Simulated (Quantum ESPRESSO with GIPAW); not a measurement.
# BN: ¹⁵N shift tensor and powder pattern

BN in the tetragonal space group P4₂/mnm. GIPAW with PBEsol, as programmed for Quantum ESPRESSO, gave the shielding tensors, with the atoms as given. The plot shows what the N site would give in a powder that doesn't spin, from the shielding tensor alone; couplings to other nuclei are left out, and 0.52 ppm of broadening is added. No reference line is used, so all values count from the isotropic shift.

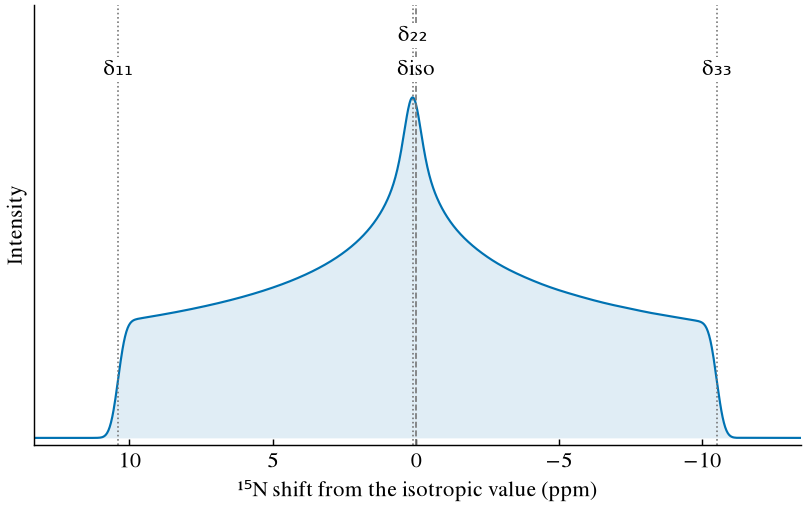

**At which shifts do the tensor's principal values lie?** 10.4, 0.1 and −10.5 ppm: the two ends and the peak between them.

**Where would the line stand under fast magic-angle spinning?** At zero, their mean.

**How large is the span?** 20.9 ppm.

Each N atom has four B at 1.54 to 1.60 Å. BN normally takes another structure (P6₃/mmc).

Values given without a source come from calculations.

Wall times in the study that this comes from, which may hold more runs than are used here (PBEsol, BN, 8 atoms, k-mesh 4×4×7, cutoff 55 Ry), all on 4 MPI ranks of Arm Neoverse V1, shared host:

| program | run | wall time |
| --- | --- | --- |
| Quantum ESPRESSO's pw.x | SCF | 5.2 s |
| Quantum ESPRESSO's gipaw.x | NMR shieldings | 40 s |

Each time is that of one step. Some steps read the files of earlier runs, which need not all be listed here.

[This study's Quantum ESPRESSO runs used a patched development version (8.0dev).]
